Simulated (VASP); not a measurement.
# MoS₂: density of states

MoS₂ (space group P6₃/mmc, No. 194), a = 3.183 Å and c = 12.792 Å. Computed with r²SCAN in VASP (12 × 12 × 3 k-points). The cell was relaxed with r²SCAN. Zero is the top of the valence band.

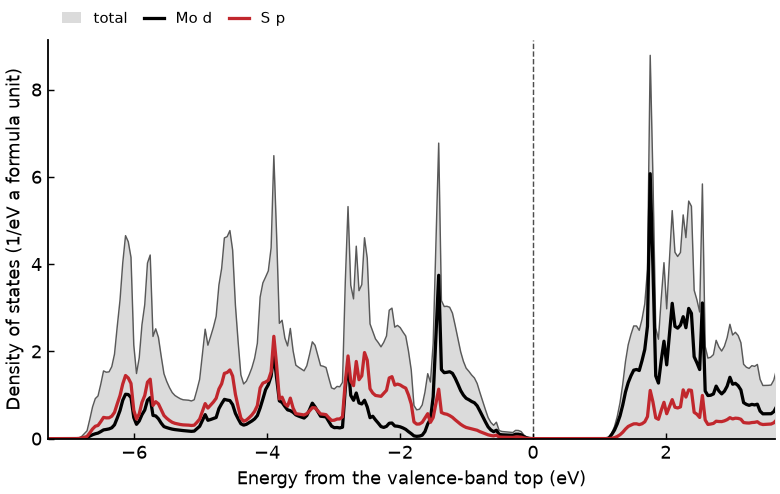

A gap of 1.14 eV parts the filled from the empty states on this mesh. From about −6.8 eV up to zero the filled states follow one another without a break and hold 14 electrons a formula unit; taken together they are a mix of S p (35 %) and Mo d (25 %). The uppermost eV alone is mostly Mo d (about 55 %), then S p (15 %). The run's other 12 electrons a formula unit lie deeper. In the first eV above the gap the states are mostly Mo d (about 60 %), then S p (15 %). r²SCAN as a rule gives too small a gap, so the measured one is probably larger. Shares are parts of the total, and like the curves by orbital they count only what lies inside spheres round the atoms.

Run time: 2.4 min on 4 MPI ranks of AMD EPYC 7R43 (Zen 3), shared host (VASP, SCF and DOS, r2SCAN, MoS2, 6 atoms, k-mesh 12×12×3, cutoff 400 eV).
